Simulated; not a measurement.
# AlBeH₂ (doublet): inputs that go wrong at distance Al1–H3 = 2.965 Å

2 inputs are run for AlBeH₂ (doublet) as typed; the log has to tell whether the result can be used and what must change.

Program: an electronic-structure code, Gaussian basis. Level of theory: the settings change from run to run. These are calculated values, not measurements.

19 further runs of the same task are left out: 14 that didn't finish, 5 set aside as unsound or not needed. Runs told in other sessions of the task aren't counted.

## 1. What is computed

The geometry derives from a PBE0/def2-TZVP stationary point (not a proven minimum). One bond is set to the value named and the two fragments are kept rigid.

4 atoms, charge 0, spin multiplicity 2.

Atoms are counted from 1 here; the program's logs count them from 0.

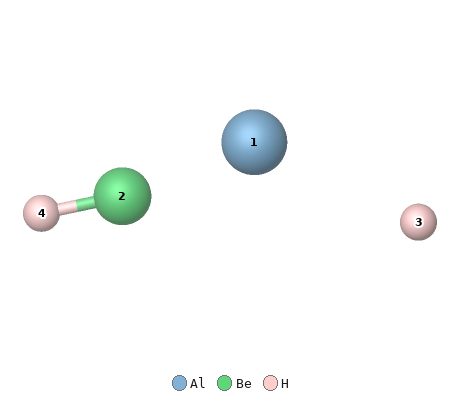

The structure; aluminium light blue, beryllium green, hydrogen pink; atoms are numbered from 1 in the order of the file.

## 2. Attempt 1

File in.yaml:

```yaml
crystal:
  periodic: [false, false, false]
  atoms:
    - {symbol: Al, position_ang: [0.000000, -0.111694, 0.585914]}
    - {symbol: Be, position_ang: [0.000000, 0.121060, -1.721302]}
    - {symbol: H, position_ang: [0.000000, 1.895979, 2.767764]}
    - {symbol: H, position_ang: [0.000000, 0.011551, -3.061588]}
basis:
  gaussian: {orbitals: 6-31G}
magnetization: {spin_polarized: false, initial_magnetization: 1}
correlation: {method: mp2, frozen_orbitals: {Al: 9}}
accuracy: high
scf: {lower_state_search: light}
output: {forces: true}
```

Command:

```sh
$ dft run in.yaml --threads 1 --pin off --events-out ev --progress --plain --max-ram 2393MiB
```

Output:

```text
Functional definition: HF
  name "HF"
  cite "Fock, Z. Phys. 61, 126 (1930) doi:10.1007/BF01340294"
  parent pbe
  exchange = exact_x
  correlation = 0
Error: "frozen_orbitals" has no count for Be
```

Wall time 0.03 s (1 thread of Intel Xeon at 2.60GHz, shared host).

**Diagnosis.** The run was refused. The frozen-orbital counts are incomplete or too large. Cure: leave frozen_orbitals out, or give each element a count that its core has.

## 3. Attempt 2

File in.yaml:

```yaml
crystal:
  periodic: [false, false, false]
  atoms:
    - {symbol: Al, position_ang: [0.000000, -0.211068, 1.107202]}
    - {symbol: Be, position_ang: [0.000000, 0.228767, -3.252744]}
    - {symbol: H, position_ang: [0.000000, 3.582832, 5.230244]}
    - {symbol: H, position_ang: [0.000000, 0.021828, -5.785483]}
basis:
  gaussian: {orbitals: 6-31G}
magnetization: {spin_polarized: false, initial_magnetization: 1}
correlation: {method: fic_mrcisd_q_relaxed, electrons: outside_noble_gas, active_space: {window: {electrons: 7, orbitals: 4}}}
```

Same command.

Output (excerpt; [...] marks lines left out):

```text
Functional definition: HF
  name "HF"
  cite "Fock, Z. Phys. 61, 126 (1930) doi:10.1007/BF01340294"
  parent pbe
[...]
327 factors; integrals over basis functions are off by at most 2.7e-4 eV
[...]
mean field -7003.11687742 eV, -257.3597983620 hartree, gradient 2.7e-6 eV, S^2 0.750000; 1 other end points of the search recorded, 0 dependent functions left out
reference -7003.11687742 eV, -257.3597983620 hartree; 10, 9 occupied and 16, 17 virtual orbitals, 327 factors
state -7003.11687742 eV, -257.3597983620 hartree
contracted CI cycle   1: correlation 0.00000000 eV, 0.0000000000 hartree, residual 7.02e0 eV
contracted CI cycle   2: correlation -2.48378952 eV, -0.0912775814 hartree, residual 2.39e0 eV
contracted CI cycle   3: correlation -2.80149947 eV, -0.1029532067 hartree, residual 1.13e0 eV
contracted CI cycle   4: correlation -2.89053154 eV, -0.1062250748 hartree, residual 7.15e-1 eV
[...]
contracted CI cycle  11: correlation -2.93994809 eV, -0.1080410995 hartree, residual 6.84e-3 eV
contracted CI cycle  12: correlation -2.93995013 eV, -0.1080411743 hartree, residual 2.56e-3 eV
contracted CI cycle  13: correlation -2.93995035 eV, -0.1080411826 hartree, residual 1.00e-3 eV
contracted CI cycle  14: correlation -2.93995038 eV, -0.1080411839 hartree, residual 4.41e-4 eV
contracted CI cycle  15: correlation -2.93995039 eV, -0.1080411842 hartree, residual 2.00e-4 eV
contracted CI cycle  16: correlation -2.93995039 eV, -0.1080411842 hartree, residual 1.19e-4 eV
contracted CI cycle  17: correlation -2.93995040 eV, -0.1080411843 hartree, residual 8.81e-5 eV
contracted CI cycle  18: correlation -2.93995040 eV, -0.1080411843 hartree, residual 5.01e-5 eV
contracted CI cycle  19: correlation -2.93995040 eV, -0.1080411843 hartree, residual 2.81e-5 eV
state -7003.11687742 eV, -257.3597983620 hartree; corrected -7007.18798341 eV, -257.5094087478 hartree
Total energy: -7007.18798341 eV, -257.5094087478 hartree
```

It took 0.39 s on 1 thread of Intel Xeon at 2.60GHz, shared host.

**Diagnosis.** The run converged, which proves nothing about the input. The coordinates are scaled by the bohr-ångström factor. The shortest distance is 2.54 Å, against 1.34 Å in the geometry of step 1. Its energy belongs to another geometry. Cure: restore the coordinates in ångström.

## 4. How the runs ended

| attempt | level | ended | cause | time |
| --- | --- | --- | --- | --- |
| 1 | MP2 on ROHF/6-31G | refused | the frozen-orbital counts are incomplete or too large | 0.03 s |
| 2 | MRCISD+Q(relaxed)(7,4)/6-31G | converged | the coordinates are scaled by the bohr-ångström factor | 0.39 s |

1 refused, 1 converged. The input that converges on a wrong geometry or spin is the dangerous one: no error points at it, so geometry and ⟨S²⟩ have to be checked.
